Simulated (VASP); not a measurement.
# YSe: formation energy of Se on the Y site, part 5 of 6

Aim: the formation energy and local structure of Se on the Y site in YSe. The start is a cell from a database of measured crystal structures.

VASP 6.6.1, plane waves and PAW; the level of theory is named at each step.

So far. Step 5 (Reference Y): The run ended after 8 ionic steps, 0.030 eV below its first step, once forces and stress met EDIFFG = -0.02. Step 5 (Reference Y): Energy at zero smearing: -13.62051 eV.

## Step 6: The defect cell

This step: PBEsol; plane waves and PAW (Se, Y_sv) (VASP 6.6.1).

System of this step: Y11Se13. The cell holds 24 atoms: 13 Se and 11 Y. Its edges and angles: a = 8.047 Å, b = 8.047 Å, c = 12.071 Å, α = 60.0°, β = 60.0°, γ = 60.0°. It derives from YSe. Nearest the centre at fractional (0.250, 0.250, 0.167): Se1 at 0.00 Å, Se6 at 2.85 Å, Se9 at 2.85 Å, Se11 at 2.85 Å, Se3 at 2.85 Å, Se5 at 2.85 Å, Se8 at 2.85 Å, Y19 at 4.02 Å.

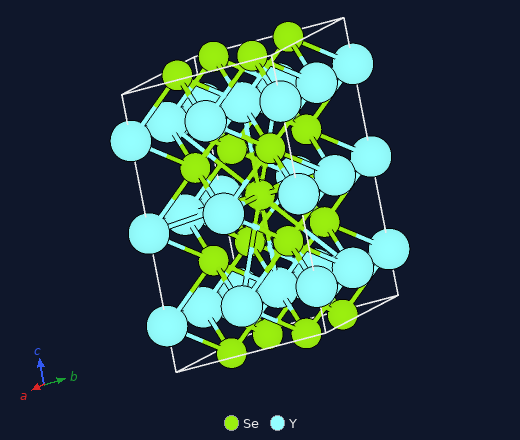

The cell of this step (selenium green, yttrium light teal). Some periodic images of atoms are drawn too.

The host is treated as a metal, since its gap is under 0.3 eV or closed. The run keeps 4 symmetry operations, which cuts the number of k-points but bars distortions that break them. The atoms relax at the host's fixed cell.

Contents of INCAR:

```
SYSTEM = Y11Se13
PREC = Normal
ENCUT = 300
EDIFF = 1E-05
NELM = 120
ISMEAR = 1
SIGMA = 0.2
LREAL = Auto
ALGO = Fast
GGA = PS
NBANDS = 123
LORBIT = 11
LWAVE = .FALSE.
LCHARG = .TRUE.
KPAR = 4
IBRION = 2
NSW = 50
ISIF = 2
EDIFFG = -0.03
POTIM = 0.4
MAXMIX = 40
ISYM = 2
```

Contents of POSCAR:

```
Y11Se13
1.0
    0.0000000000      5.6901597062      5.6901597062
    5.6901597062      0.0000000000      5.6901597062
    8.5352395593      8.5352395593      0.0000000000
Se Y
13 11
Direct
    0.2500000000      0.2500000000      0.1666666700
    0.0000000000      0.0000000000      0.0000000000
    0.0000000000      0.0000000000      0.3333333300
    0.0000000000      0.0000000000      0.6666666700
    0.0000000000      0.5000000000      0.0000000000
    0.0000000000      0.5000000000      0.3333333300
    0.0000000000      0.5000000000      0.6666666700
    0.5000000000      0.0000000000      0.0000000000
    0.5000000000      0.0000000000      0.3333333300
    0.5000000000      0.0000000000      0.6666666700
    0.5000000000      0.5000000000      0.0000000000
    0.5000000000      0.5000000000      0.3333333300
    0.5000000000      0.5000000000      0.6666666700
    0.2500000000      0.2500000000      0.5000000000
    0.2500000000      0.2500000000      0.8333333300
    0.2500000000      0.7500000000      0.1666666700
    0.2500000000      0.7500000000      0.5000000000
    0.2500000000      0.7500000000      0.8333333300
    0.7500000000      0.2500000000      0.1666666700
    0.7500000000      0.2500000000      0.5000000000
    0.7500000000      0.2500000000      0.8333333300
    0.7500000000      0.7500000000      0.1666666700
    0.7500000000      0.7500000000      0.5000000000
    0.7500000000      0.7500000000      0.8333333300
```

Contents of KPOINTS:

```
Automatic mesh
0
Gamma
4 4 3
0 0 0
```

PAW data sets: Se and Y_sv (PBE family, release 64).

Started as:

```console
> mpirun -np 4 vasp_std
```

What it wrote:

```text
[banner, memory and clock lines left out]
running    4 mpi-ranks, on    1 nodes
 distrk:  each k-point on    1 cores,    4 groups
 distr:  one band on    1 cores,    1 groups

 POSCAR found type information on POSCAR SeY
 POSCAR found :  2 types and      24 ions
 [... a notice as in an earlier step ...]

 LDA part: xc-table for (Slater+PW92), standard interpolation
 [... a notice as in an earlier step ...]

 POSCAR, INCAR and KPOINTS ok, starting setup
 FFT: planning ... GRIDC
 FFT: planning ... GRID_SOFT
 FFT: planning ... GRID
 WAVECAR not read
 entering main loop
       N       E                     dE             d eps       ncg     rms          rms(c)
DAV:   1     0.106834533344E+04    0.10683E+04   -0.68182E+04  4182   0.102E+03
DAV:   2    -0.519598483019E+02   -0.11203E+04   -0.10740E+04  4930   0.297E+02
DAV:   3    -0.163470689726E+03   -0.11151E+03   -0.10982E+03  5573   0.720E+01
DAV:   4    -0.172753268082E+03   -0.92826E+01   -0.92514E+01  6412   0.182E+01
DAV:   5    -0.173262061265E+03   -0.50879E+00   -0.50848E+00  5620   0.394E+00    0.878E+01
RMM:   6    -0.166601039832E+03    0.66610E+01   -0.17191E+01  4634   0.723E+00    0.595E+01
RMM:   7    -0.177238937787E+03   -0.10638E+02   -0.60491E+01  5968   0.948E+00    0.307E+01
RMM:   8    -0.171390327128E+03    0.58486E+01   -0.60605E+00  5299   0.433E+00    0.110E+01
RMM:   9    -0.164723012662E+03    0.66673E+01   -0.13116E+01  5460   0.403E+00    0.592E+00
RMM:  10    -0.164680999017E+03    0.42014E-01   -0.17292E+00  5446   0.217E+00    0.394E+00
RMM:  11    -0.164795283838E+03   -0.11428E+00   -0.97810E-01  5531   0.134E+00    0.396E+00
RMM:  12    -0.164573301221E+03    0.22198E+00   -0.26196E-01  5697   0.902E-01    0.932E-01
WARNING in EDDRMM: call to ZHEGV failed, returncode =   6  3     89
RMM:  13    -0.164597910994E+03   -0.24610E-01   -0.14410E-01  6322   0.599E-01    0.151E+00
RMM:  14    -0.164635779719E+03   -0.37869E-01   -0.12243E-01  5563   0.437E-01    0.177E+00
RMM:  15    -0.164616231436E+03    0.19548E-01   -0.28241E-02  7088   0.224E-01    0.136E+00
RMM:  16    -0.164612094328E+03    0.41371E-02   -0.11650E-02  7276   0.126E-01    0.127E+00
WARNING in EDDRMM: call to ZHEGV failed, returncode =   8  4     94
RMM:  17    -0.164592629330E+03    0.19465E-01   -0.86088E-03  6566   0.127E-01    0.714E-01
WARNING in EDDRMM: call to ZHEGV failed, returncode =   8  4     49
WARNING in EDDRMM: call to ZHEGV failed, returncode =   8  4     96
RMM:  18    -0.164585515255E+03    0.71141E-02   -0.13496E-02  6537   0.113E-01    0.106E-01
RMM:  19    -0.164585749645E+03   -0.23439E-03   -0.33616E-03  6765   0.584E-02    0.962E-02
WARNING in EDDRMM: call to ZHEGV failed, returncode =   6  3     33
WARNING in EDDRMM: call to ZHEGV failed, returncode =   6  3     27
RMM:  20    -0.164585864889E+03   -0.11524E-03   -0.14982E-03  5650   0.328E-02    0.914E-02
RMM:  21    -0.164585970449E+03   -0.10556E-03   -0.67569E-04  5242   0.218E-02    0.108E-01
RMM:  22    -0.164585917213E+03    0.53237E-04   -0.28011E-04  4527   0.157E-02    0.891E-02
WARNING in EDDRMM: call to ZHEGV failed, returncode =   6  3     61
WARNING in EDDRMM: call to ZHEGV failed, returncode =   6  3     53
RMM:  23    -0.164585970649E+03   -0.53436E-04   -0.18668E-04  4382   0.148E-02    0.964E-02
WARNING in EDDRMM: call to ZHEGV failed, returncode =   6  3     63
RMM:  24    -0.164585925235E+03    0.45414E-04   -0.96206E-05  3797   0.118E-02    0.113E-01
RMM:  25    -0.164585922586E+03    0.26484E-05   -0.58638E-05  3318   0.974E-03
   1 F= -.16458592E+03 E0= -.16456935E+03  d E =-.164586E+03
 curvature:   0.00 expect dE= 0.000E+00 dE for cont linesearch  0.000E+00
 trial: gam= 0.00000 g(F)=  0.623E-01 g(S)=  0.000E+00 ort = 0.000E+00 (trialstep = 0.100E+01)
 search vector abs. value=  0.623E-01
 bond charge predicted
       N       E                     dE             d eps       ncg     rms          rms(c)
DAV:   1    -0.164627082913E+03   -0.41158E-01   -0.34732E+00  5236   0.431E+00    0.968E-01
RMM:   2    -0.164665948839E+03   -0.38866E-01   -0.23936E-01  4266   0.101E+00    0.237E+00
RMM:   3    -0.164679170726E+03   -0.13222E-01   -0.36634E-02  5387   0.344E-01    0.173E+00
RMM:   4    -0.164646244222E+03    0.32927E-01   -0.20870E-02  5350   0.207E-01    0.196E+00
RMM:   5    -0.164648249186E+03   -0.20050E-02   -0.74586E-03  5999   0.142E-01    0.263E+00
RMM:   6    -0.164650186820E+03   -0.19376E-02   -0.28140E-03  6053   0.813E-02    0.240E+00
RMM:   7    -0.164648725529E+03    0.14613E-02   -0.81154E-04  6535   0.481E-02    0.248E+00
RMM:   8    -0.164646604327E+03    0.21212E-02   -0.22123E-03  6320   0.106E-01    0.198E+00
WARNING in EDDRMM: call to ZHEGV failed, returncode =   8  4     64
RMM:   9    -0.164648115708E+03   -0.15114E-02   -0.10704E-03  6321   0.465E-02    0.175E+00
RMM:  10    -0.164646165998E+03    0.19497E-02   -0.15182E-03  6565   0.694E-02    0.138E+00
RMM:  11    -0.164647123165E+03   -0.95717E-03   -0.34547E-03  6624   0.117E-01    0.463E-01
RMM:  12    -0.164645846096E+03    0.12771E-02   -0.66066E-04  5880   0.390E-02    0.343E-01
RMM:  13    -0.164645559472E+03    0.28662E-03   -0.50770E-04  5942   0.482E-02    0.232E-01
RMM:  14    -0.164645319590E+03    0.23988E-03   -0.40700E-04  5645   0.380E-02    0.173E-01
WARNING in EDDRMM: call to ZHEGV failed, returncode =   6  3     89
RMM:  15    -0.164645238012E+03    0.81578E-04   -0.16217E-04  5097   0.245E-02    0.835E-02
RMM:  16    -0.164645187539E+03    0.50473E-04   -0.89416E-05  3990   0.137E-02    0.376E-02
RMM:  17    -0.164645177295E+03    0.10243E-04   -0.10960E-04  4138   0.129E-02    0.399E-02
RMM:  18    -0.164645174396E+03    0.28993E-05   -0.10746E-05  2605   0.699E-03
   2 F= -.16464517E+03 E0= -.16462821E+03  d E =-.592518E-01
[... from here on, the cycles between the ionic steps are left out ...]
   3 F= -.16478008E+03 E0= -.16476232E+03  d E =-.194155E+00
[...]
WARNING in EDDRMM: call to ZHEGV failed, returncode =   6  3     30
[...]
WARNING in EDDRMM: call to ZHEGV failed, returncode =   8  4     90
[...]
WARNING in EDDRMM: call to ZHEGV failed, returncode =   6  3     20
[...]
WARNING in EDDRMM: call to ZHEGV failed, returncode =   6  3     35
WARNING in EDDRMM: call to ZHEGV failed, returncode =   6  3     91
   4 F= -.16482065E+03 E0= -.16480628E+03  d E =-.234730E+00
[...]
WARNING in EDDRMM: call to ZHEGV failed, returncode =   6  3     22
WARNING in EDDRMM: call to ZHEGV failed, returncode =   8  4     37
[...]
WARNING in EDDRMM: call to ZHEGV failed, returncode =   8  4     32
WARNING in EDDRMM: call to ZHEGV failed, returncode =   6  3     21
WARNING in EDDRMM: call to ZHEGV failed, returncode =   8  4     49
   5 F= -.16484519E+03 E0= -.16482858E+03  d E =-.259271E+00
[...]
WARNING in EDDRMM: call to ZHEGV failed, returncode =   6  3     93
   6 F= -.16489878E+03 E0= -.16488318E+03  d E =-.535880E-01
[...]
WARNING in EDDRMM: call to ZHEGV failed, returncode =   8  4     33
WARNING in EDDRMM: call to ZHEGV failed, returncode =   8  4     70
WARNING in EDDRMM: call to ZHEGV failed, returncode =   6  3     75
[...]
WARNING in EDDRMM: call to ZHEGV failed, returncode =   8  4     31
WARNING in EDDRMM: call to ZHEGV failed, returncode =   8  4     50
[...]
WARNING in EDDRMM: call to ZHEGV failed, returncode =   6  3    100
   7 F= -.16503212E+03 E0= -.16502050E+03  d E =-.186932E+00
[...]
WARNING in EDDRMM: call to ZHEGV failed, returncode =   6  3     56
   8 F= -.16513708E+03 E0= -.16513428E+03  d E =-.291882E+00
[...]
WARNING in EDDRMM: call to ZHEGV failed, returncode =   6  3     58
[...]
WARNING in EDDRMM: call to ZHEGV failed, returncode =   6  3     22
WARNING in EDDRMM: call to ZHEGV failed, returncode =   6  3     93
   9 F= -.16524375E+03 E0= -.16524536E+03  d E =-.106677E+00
[...]
WARNING in EDDRMM: call to ZHEGV failed, returncode =   8  4     83
  10 F= -.16534578E+03 E0= -.16534800E+03  d E =-.208702E+00
[...]
WARNING in EDDRMM: call to ZHEGV failed, returncode =   8  4     58
[...]
WARNING in EDDRMM: call to ZHEGV failed, returncode =   8  4     73
WARNING in EDDRMM: call to ZHEGV failed, returncode =   8  4     97
  11 F= -.16535824E+03 E0= -.16536365E+03  d E =-.221164E+00
[...]
WARNING in EDDRMM: call to ZHEGV failed, returncode =   6  3     54
[...]
WARNING in EDDRMM: call to ZHEGV failed, returncode =   6  3     15
[...]
WARNING in EDDRMM: call to ZHEGV failed, returncode =   6  3     53
  12 F= -.16550727E+03 E0= -.16551189E+03  d E =-.149027E+00
  13 F= -.16554913E+03 E0= -.16555263E+03  d E =-.190886E+00
[...]
WARNING in EDDRMM: call to ZHEGV failed, returncode =   8  4     45
[...]
WARNING in EDDRMM: call to ZHEGV failed, returncode =   8  4     84
[...]
WARNING in EDDRMM: call to ZHEGV failed, returncode =   8  4     92
[...]
WARNING in EDDRMM: call to ZHEGV failed, returncode =   8  4     54
[...]
WARNING in EDDRMM: call to ZHEGV failed, returncode =   6  3     14
WARNING in EDDRMM: call to ZHEGV failed, returncode =   6  3     63
  14 F= -.16563634E+03 E0= -.16563636E+03  d E =-.872178E-01
  15 F= -.16564114E+03 E0= -.16564026E+03  d E =-.920163E-01
[...]
WARNING in EDDRMM: call to ZHEGV failed, returncode =   6  3     87
[...]
WARNING in EDDRMM: call to ZHEGV failed, returncode =   6  3     48
WARNING in EDDRMM: call to ZHEGV failed, returncode =   8  4     40
[...]
WARNING in EDDRMM: call to ZHEGV failed, returncode =   8  4     27
  16 F= -.16564962E+03 E0= -.16564865E+03  d E =-.847518E-02
[...]
WARNING in EDDRMM: call to ZHEGV failed, returncode =   8  4     34
  17 F= -.16565051E+03 E0= -.16564951E+03  d E =-.936462E-02
[...]
WARNING in EDDRMM: call to ZHEGV failed, returncode =   8  4     70
[...]
WARNING in EDDRMM: call to ZHEGV failed, returncode =   8  4     23
  18 F= -.16565489E+03 E0= -.16565457E+03  d E =-.438418E-02
[...]
WARNING in EDDRMM: call to ZHEGV failed, returncode =   8  4     41
  19 F= -.16565592E+03 E0= -.16565618E+03  d E =-.541340E-02
[...]
WARNING in EDDRMM: call to ZHEGV failed, returncode =   6  3     50
[...]
WARNING in EDDRMM: call to ZHEGV failed, returncode =   6  3     68
  20 F= -.16565736E+03 E0= -.16565787E+03  d E =-.144300E-02
 trial-energy change:   -0.001443  1 .order   -0.001409   -0.003202    0.000384
 step:   2.5584(harm=  2.5584)  dis= 0.00846  next Energy=  -165.657349 (dE=-0.143E-02)
 bond charge predicted
       N       E                     dE             d eps       ncg     rms          rms(c)
DAV:   1    -0.165657329611E+03    0.34392E-04   -0.11518E-02  5324   0.300E-01    0.775E-02
RMM:   2    -0.165657381397E+03   -0.51786E-04   -0.53610E-04  4247   0.557E-02    0.585E-02
RMM:   3    -0.165657384848E+03   -0.34509E-05   -0.52258E-05  4090   0.178E-02
  21 F= -.16565738E+03 E0= -.16565786E+03  d E =-.146500E-02
 curvature:  -2.23 expect dE=-0.394E-03 dE for cont linesearch -0.169E-05
 trial: gam= 0.11484 g(F)=  0.177E-03 g(S)=  0.000E+00 ort = 0.384E-04 (trialstep = 0.280E+01)
 search vector abs. value=  0.211E-03
 reached required accuracy - stopping structural energy minimisation
```

Run time: 47 min. Hardware: 4 MPI ranks of AMD EPYC 7R43, shared host; peak memory 2.1 GiB; 3.1 h of CPU time.

[end of part 5 of 6]

[Lines on the potential files, build, host, timing and source positions are cut from VASP's logs without a mark.]

[Logs are printed without paths, hosts, clocks, repeated set-up lines and the standing remarks that a program may print on its own settings, such as how far it seeks lower states.]

[Hosts, paths, dates, database ids (printed as entryN), source tags and the programs' standing remarks are cut or masked in the printed files.]

[Runs that stopped without an error message from VASP are left out.]

[In band tables of VASP the shares of atoms and orbitals are scaled to a sum of 1 inside the atoms' spheres.]
